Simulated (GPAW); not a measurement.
# The Ag L₃ absorption edge of LiAg: what the core hole does

LiAg, cubic, space group Pm3̄m (No. 221), with a = 3.168 Å. Nearest to the absorbing atom are eight Li at 2.74 Å and six Ag at 3.17 Å. The Ag L₃ edge was computed with LDA in GPAW, from dipole transitions into the empty bands. The lines are broadened by a Gaussian of 2.4 eV full width that widens to 3.5 eV at 25 eV.

Both curves are for the same site and scaled to the same mean over the first 20 eV, so a change of the whole doesn't show. Each counts energy from its own Fermi level.

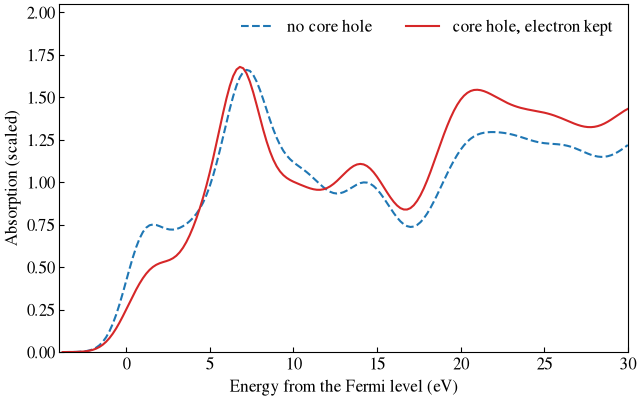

With the hole, the first 6 eV of the scaled curve hold 13 % less weight than without it. Point by point the curves differ by up to 18 % of the greatest height. In a metal the hole can pull levels below the Fermi level, where they fill and no longer absorb. A strong maximum moves from 7.2 to 6.8 eV. The L₂ edge, which follows at higher energy, isn't included. Only 7.1 Å part a hole from its images, so a larger cell could change the shape somewhat.

Run times and hardware (GPAW, LDA, LiAg, cutoff 500 eV), all on 4 MPI ranks of Arm Neoverse V2, shared host:

| run | atoms | k-mesh | spectrum's k-mesh | empty bands | core hole | wall time |
| --- | --- | --- | --- | --- | --- | --- |
| SCF | 2 | 8×8×8 | – | – | – | 5.5 s |
| core-level spectrum | 2 | 11×11×11 | 8×8×8 | 22 | – | 19 s |
| core-level spectrum | 18 | 4×4×4 | 4×4×4 | 173 | XCH | 13 min |
